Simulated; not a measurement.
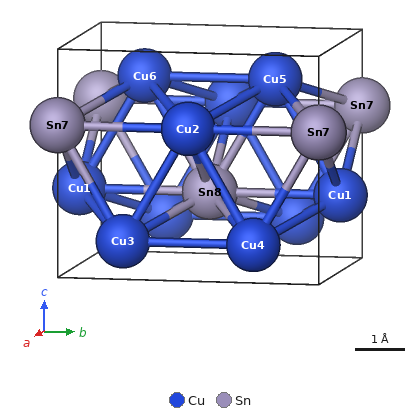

Fig. 1: The input geometry (ball-and-stick view of the cell of the calculation, seen slightly off an axis; atoms are numbered from 1 in the order of the input). An atom can appear more than once, as a periodic image. Near neighbours in the periodic cell (some may lie outside the picture): Cu has 8 Cu at 2.68 to 2.75 Å and 4 Sn at 2.68 to 2.75 Å; Sn has 12 Cu at 2.68 to 2.75 Å.

Single-point calculation of Cu3Sn

System: Cu3Sn (8 atoms in the cell).
Method: DFT PBE, scalar-relativistic, plane waves, PAW, no spin polarisation.

The structure derives from an entry of the Crystallography Open Database. It belongs to a series of runs on one base structure; here: smearing coarse mesh: gaussian 0.05 eV. Figures and captions count atoms from 1; the log counts them from 0 in places.

## Log
```
Engine: dft, x86_64-unknown-linux-gnu
Pseudopotentials: kind: paw
Pseudopotential: Cu, paw, valence charge 19, recommended cutoff 420 eV (normal), Cu.paw
Pseudopotential: Sn, paw, valence charge 14, recommended cutoff 420 eV (normal), Sn.paw
Functional definition: PBE
  parameter kappa = 0.804
  parameter beta = 0.06672455060314922
  exchange = pbe_x(kappa = kappa, mu = beta*pi^2/3)
  correlation = pbe_c(beta = beta)
Crystal: 8 atoms, lattice volume = 112.418 Å³
Basis set: ecut = 420 eV, 2199 PW (Γ), exchange–correlation on 60×80×64 points (8 copies of the dense FFT grid, shifted against one another)
Bands: 86, of which v1, the nominal top of the filled ones, is band 71 counted from 1 (70 counted from 0)
Symmetry: 8 space group operations
Space group: Pmmn (ITA 59), of the structure as read, at distance tolerance 4.8e-5 Å
k-points: 27 of 64
Non-local potential: Cu, projectors of the file, l = 0: 3, l = 1: 2, l = 2: 3, l = 3: 1
Non-local potential: Sn, projectors of the file, l = 0: 2, l = 1: 2, l = 2: 2, l = 3: 2
PAW form: soft (Blöchl's): semilocal exchange-correlation on the pseudo side does not see the compensation charge
PAW one-centre angular grid: Cu, 590 points (default); XC on 64 Gauss nodes
PAW one-centre angular grid: Sn, 590 points (default); XC on 64 Gauss nodes
Initial density: superposition of atomic densities (neutral atoms: chi_scale 0, normalization atom), corrected by the library's trained network
Initial wavefunctions: pseudopotential atomic-orbital guess
Functional: x = pbe(κ = 0.804, μ = 0.2195149727645171), c = pbe(β = 0.06672455060314922)
SCF iter   1: F=—  HF=-51799.245309 eV  |F-HF|=—  |Δ(HF+E_count)|=         —  Δρ=2.10e-3  dr2=3.14e-3  ethr=1.77e-3  ⟨swp⟩=5.9  Hψ=8554  notcnv=0  defer=14
preconditioner: auto → Resta (q_TF=auto, 2.837 Å⁻¹)  ε∞=7.6  [insulator: Δε(μ)=0.181 eV  Ē_g=13.197 eV  σ=0.050 eV  W_gap=0.99  n_scr=38 (ndim 8)  ℏωp=34.0 eV  f_vac=0.000  D(μ)=0.09/eV (n_scr^D=0)  ε∞_Penn≈7.6]
SCF iter   2: F=—  HF=-51799.245858 eV  |F-HF|=—  |Δ(HF+E_count)|=   5.49e-4  Δρ=1.17e-3  dr2=9.64e-4  ethr=2.21e-6  ⟨swp⟩=2.3  Hψ=4333  notcnv=0  defer=116
SCF iter   3: F=—  HF=-51799.245941 eV  |F-HF|=—  |Δ(HF+E_count)|=   8.32e-5  Δρ=5.67e-4  dr2=2.72e-4  ethr=6.79e-7  ⟨swp⟩=2.0  Hψ=3087  notcnv=0  defer=52
automatic band count: iteration 3 solves 82 bands in place of 86: the levels show a gap, and the empty bands left out lie too high to hold charge; the band table lists the bands solved (type scf.n_extra_bands for more)
SCF iter   4: F=—  HF=-51799.245891 eV  |F-HF|=—  |Δ(HF+E_count)|=   5.02e-5  Δρ=1.01e-4  dr2=8.54e-6  ethr=1.91e-7  ⟨swp⟩=2.0  Hψ=2962  notcnv=0  defer=52
SCF iter   5: F=—  HF=-51799.245917 eV  |F-HF|=—  |Δ(HF+E_count)|=   2.68e-5  Δρ=3.00e-5  dr2=1.06e-6  ethr=6.01e-9  ⟨swp⟩=2.1  Hψ=3279  notcnv=0  defer=52
SCF iter   6: F=—  HF=-51799.245917 eV  |F-HF|=—  |Δ(HF+E_count)|=   2.57e-7  Δρ=1.58e-5  dr2=1.39e-7  ethr=7.49e-10  ⟨swp⟩=2.0  Hψ=3355  notcnv=0  defer=52
SCF iter   7: F=-51799.245917 eV  HF=-51799.245917 eV  |F-HF|=2.18e-8  |Δ(HF+E_count)|=   2.26e-8  Δρ=3.75e-6  dr2=1.33e-8  ethr=7.04e-11  ⟨swp⟩=7.9  Hψ=9205  notcnv=0
SCF 1 converged in 7 iterations: F = -51799.245917 eV  dr2 = 1.33e-8
  greatest PAW one-centre occupation: 1.000 electrons in one spin orbital (limit 2), on the Cu atom at site 1 (counted from 0), in its partial waves of l = 0
SCF converged after 7 iterations
Free energy (F): -51799.245917 eV
Harris-Foulkes:  -51799.245917 eV  (|F-HF|=2.18e-8)
Internal energy: -51799.245786 eV  (E = F + TS)
E sigma→0 (E₀):  -51799.245851 eV
Entropy (-TS):   -0.000131 eV (-0.016 meV/atom)
Fermi energy:    16.340459 eV
--- Per-component energies (eV) ---
  E_band       = -2256.516644
  E_kinetic    = 2179.495984
  E_local      = -27260.701211  (includes V_loc(G=0)·N_el)
  E_nonlocal   = 2291.898892
  E_hartree    = 12439.229325
  E_xc         = -1301.518993
  E_vxc        = -885.259387  (∫ρ·V_xc dr)
  E_paw        = -18271.920376  (= ΣΔE_a)
  E_vpaw       = -3460.404107  (= ΣTr[D̂ρ^β])
  E_aug_tail   = 0.001747  (compensation charges beyond the density's cutoff)
  E_ewald      = -21875.731153
  E_smearing   = -0.000131  (= −TS)
  E_closure    = -0.000000  (closes the sum)
  Σ components = -51799.245917   (vs F -51799.245917, Δ=0.00e0)
--- Forces (eV/Å), atoms counted from 1 ---
  atom   1  Cu     0.00000000     0.00000000    -0.54981121
  atom   2  Cu     0.00000000     0.00000000     0.54981121
  atom   3  Cu    -0.00000000    -0.09158622    -0.32558527
  atom   4  Cu     0.00000000     0.09158622    -0.32558527
  atom   5  Cu    -0.00000000    -0.09158622     0.32558527
  atom   6  Cu     0.00000000     0.09158622     0.32558527
  atom   7  Sn     0.00000000     0.00000000     0.22591761
  atom   8  Sn     0.00000000     0.00000000    -0.22591761
  max |Σ_I F_I| component: 1.39e-17 eV/Å
--- Stress (GPa, compression-positive) ---
        3.431240       0.000000       0.000000
        0.000000       5.755096       0.000000
        0.000000       0.000000       3.574416
  P = ⅓ Tr σ = 4.2536 GPa (42.536 kbar)
--- Band table (eV; the first three rows and the last of 27) ---
  k-point 0: bands = ["-96.5461", "-96.5425", "-96.5425", "-96.5415", "-96.5402", "-96.5402", "-53.9679", "-53.9572", "-53.9520", "-53.9496", "-53.9423", "-53.9415", "-53.9373", "-53.9333", "-53.9319", "-53.9309", "-53.9302", "-53.9265", "-53.8965", "-53.8898", "-53.8804", "-53.8742", "-53.8618", "-53.8612", "-5.1856", "-5.1788", "-5.1598", "-5.1588", "-5.1567", "-5.1511", "-5.1460", "-5.1379", "-5.1361", "-5.1293", "4.9332", "8.3347", "10.1864", "11.4107", "11.6790", "11.9098", "11.9878", "12.0458", "12.1099", "12.2170", "12.3899", "12.5344", "12.6631", "12.6800", "12.8701", "12.8904", "12.9635", "13.1291", "13.1883", "13.2966", "13.3473", "13.5337", "13.5353", "13.5909", "13.6322", "13.7329", "13.7546", "13.8019", "13.8467", "13.8808", "13.9168", "14.1168", "14.1470", "14.4644", "14.7121", "15.4586", "17.2317", "18.2453", "18.3995", "18.8839", "19.3247", "19.6756", "20.1739", "20.7680", "21.0563", "21.5671", "21.6968", "23.7888"]
  k-point 1: bands = ["-96.5457", "-96.5429", "-96.5425", "-96.5414", "-96.5402", "-96.5402", "-53.9673", "-53.9572", "-53.9528", "-53.9484", "-53.9428", "-53.9420", "-53.9382", "-53.9373", "-53.9315", "-53.9298", "-53.9261", "-53.9257", "-53.8967", "-53.8910", "-53.8802", "-53.8745", "-53.8618", "-53.8611", "-5.1835", "-5.1784", "-5.1597", "-5.1595", "-5.1523", "-5.1507", "-5.1448", "-5.1406", "-5.1394", "-5.1297", "5.3177", "8.0089", "10.3168", "10.5594", "11.6295", "11.7114", "12.1060", "12.1298", "12.3417", "12.4022", "12.4703", "12.4809", "12.5016", "12.6579", "12.7154", "12.9354", "12.9414", "13.1340", "13.1516", "13.1715", "13.2035", "13.4787", "13.5043", "13.5522", "13.6017", "13.6665", "13.7071", "13.7073", "13.9183", "13.9832", "14.0843", "14.1140", "14.1576", "14.6811", "14.9242", "16.2017", "16.5633", "17.3892", "17.9340", "18.6662", "19.5659", "20.4109", "20.5921", "20.7127", "21.1040", "22.3515", "22.8038", "24.1823"]
  k-point 2: bands = ["-96.5450", "-96.5437", "-96.5425", "-96.5413", "-96.5403", "-96.5402", "-53.9666", "-53.9572", "-53.9536", "-53.9469", "-53.9433", "-53.9419", "-53.9414", "-53.9374", "-53.9320", "-53.9282", "-53.9251", "-53.9241", "-53.8965", "-53.8927", "-53.8801", "-53.8748", "-53.8618", "-53.8610", "-5.1814", "-5.1781", "-5.1604", "-5.1586", "-5.1500", "-5.1472", "-5.1458", "-5.1447", "-5.1411", "-5.1302", "6.0434", "7.1253", "10.0258", "11.3933", "11.4727", "11.5250", "11.6003", "12.1759", "12.2885", "12.3310", "12.4632", "12.4752", "12.6235", "12.6493", "12.8226", "12.9266", "12.9542", "12.9644", "13.1163", "13.1453", "13.2540", "13.4140", "13.4643", "13.5686", "13.5705", "13.6204", "13.6296", "13.6770", "13.9483", "14.0091", "14.0909", "14.1979", "14.5345", "14.6873", "14.9932", "15.6759", "16.6021", "16.7854", "17.4468", "18.4794", "20.2670", "20.8030", "21.3735", "21.6522", "22.2422", "22.7086", "22.9942", "23.5704"]
  k-point 26: bands = ["-96.5422", "-96.5422", "-96.5421", "-96.5421", "-96.5421", "-96.5421", "-53.9587", "-53.9587", "-53.9529", "-53.9529", "-53.9414", "-53.9414", "-53.9367", "-53.9367", "-53.9357", "-53.9357", "-53.9252", "-53.9252", "-53.8926", "-53.8926", "-53.8696", "-53.8696", "-53.8695", "-53.8695", "-5.1662", "-5.1662", "-5.1572", "-5.1572", "-5.1484", "-5.1484", "-5.1458", "-5.1458", "-5.1379", "-5.1379", "7.9160", "7.9160", "10.1283", "10.1283", "10.7093", "10.7093", "11.4400", "11.4400", "12.2796", "12.2796", "12.5874", "12.5874", "12.6678", "12.6678", "12.9005", "12.9005", "12.9751", "12.9751", "13.1880", "13.1880", "13.2534", "13.2534", "13.4499", "13.4499", "13.4805", "13.4805", "13.8183", "13.8183", "13.9355", "13.9355", "13.9637", "13.9637", "14.1001", "14.1001", "14.2311", "14.2311", "14.2727", "14.2727", "21.6749", "21.6749", "21.8614", "21.8614", "22.8512", "22.8512", "23.1823", "23.1823", "25.0946", "25.0946"]
```

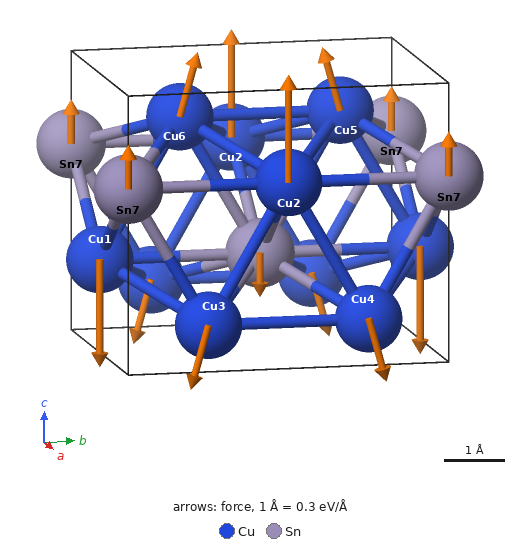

Fig. 2: Forces on the atoms as orange arrows (ball-and-stick view of the cell of the calculation, seen slightly off an axis; atoms are numbered from 1 in the order of the input). The largest act on Cu1, Cu2 (0.55 eV/Å); Cu3, Cu4, Cu5, Cu6 (0.34 eV/Å); Sn7, Sn8 (0.23 eV/Å). The geometry is not a stationary point of this energy.

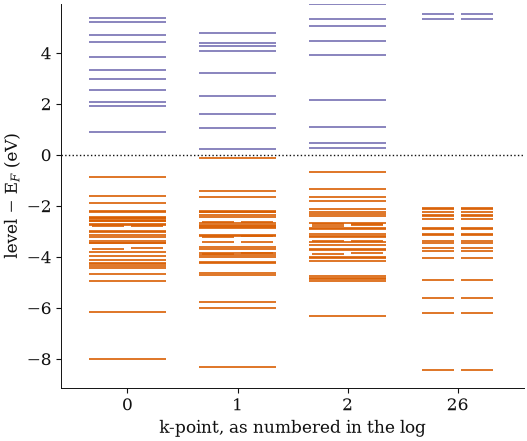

Fig. 3: Kohn–Sham levels near the Fermi level (dotted) at the few k-points that the log prints; levels within 0.02 eV of each other stand side by side. The system is metallic on the full mesh.

This output came from the following input.

## The input
```yaml
crystal:
  lattice:
    - [4.32, 0.0, 0.0]
    - [0.0, 5.49, 0.0]
    - [0.0, 0.0, 4.74]
  atoms:
    - { symbol: Cu, position: [0.5, 0.0, 0.333] }
    - { symbol: Cu, position: [0.0, 0.5, 0.667] }
    - { symbol: Cu, position: [0.0, 0.25, 0.167] }
    - { symbol: Cu, position: [0.0, 0.75, 0.167] }
    - { symbol: Cu, position: [0.5, 0.75, 0.833] }
    - { symbol: Cu, position: [0.5, 0.25, 0.833] }
    - { symbol: Sn, position: [0.0, 0.0, 0.667] }
    - { symbol: Sn, position: [0.5, 0.5, 0.333] }
basis:
  ecutwfc: 420
kpoints:
  mp_grid: { grid: [4, 4, 4] }
hamiltonian:
  xc: pbe
scf:
  occupations: { method: gaussian, width: 0.05 }
output:
  forces: true
  stress: true
  eigenvalues: true
```

Command:
```bash
dft run input.yaml --threads 2 --pin off --max-ram 5120MiB --backend cpu --events-out ev --progress --plain --runs-dir out
```

## Summary

```csv
quantity,value
outcome,converged
space group (tolerance 0.01 Å),Pmmn (59)
electrons treated,142
free energy,−51799.2459 eV
Fermi energy,16.340 eV
gap on the k-point mesh,none (metallic)
pressure,4.25 GPa
largest force (length of the vector),0.550 eV/Å
hardware,"2 threads of Intel Xeon @ 2.50GHz (Skylake/Cascade Lake), 189 GiB of memory available, shared host"
wall time,19 s (CPU time 35 s)
peak memory,0.57 GiB
```
